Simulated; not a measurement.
# Cu on the Zn site in Al₂ZnS₄: how the atoms around it move

Cu on the Zn site in Al₂ZnS₄, a crystal with space group Fd3̄m: charge state +1, in a supercell of 56 atoms. The atoms were relaxed with PBEsol.

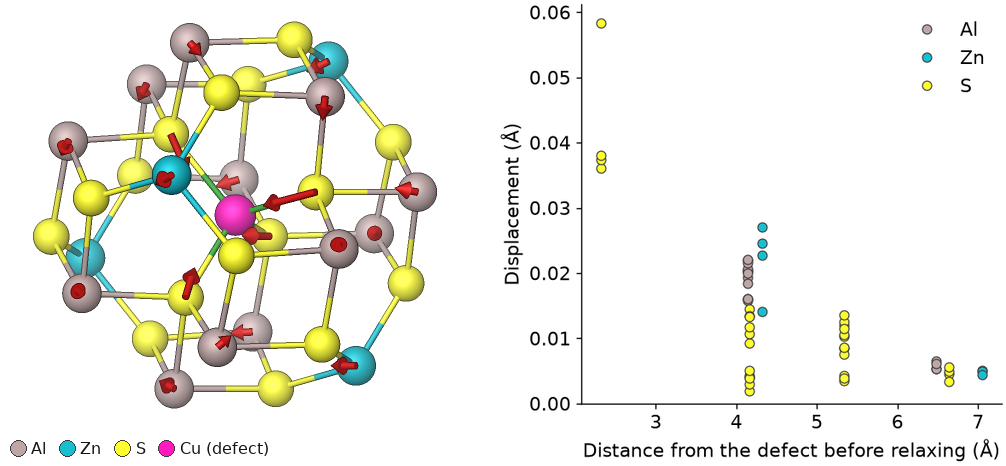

Left: the surroundings of the defect before relaxing, with arrows 26 times as long as the displacements. Right: how far each other atom moves.

The nearest neighbours of the Cu atom are four S. Their distance from it shrinks from 2.32 to 2.28 Å on average. The largest displacement of another atom is 0.06 Å; beyond 5.0 Å, half the shortest distance between a defect and its periodic image, no atom moves by more than 0.02 Å.

Cost of the run (relaxation of atoms, PBEsol, Al16Zn7CuS32, 56 atoms, charge +1, k-mesh 1×1×1, cutoff 420 eV): 48 s of wall time on 4 threads of Arm Neoverse V2, shared host.
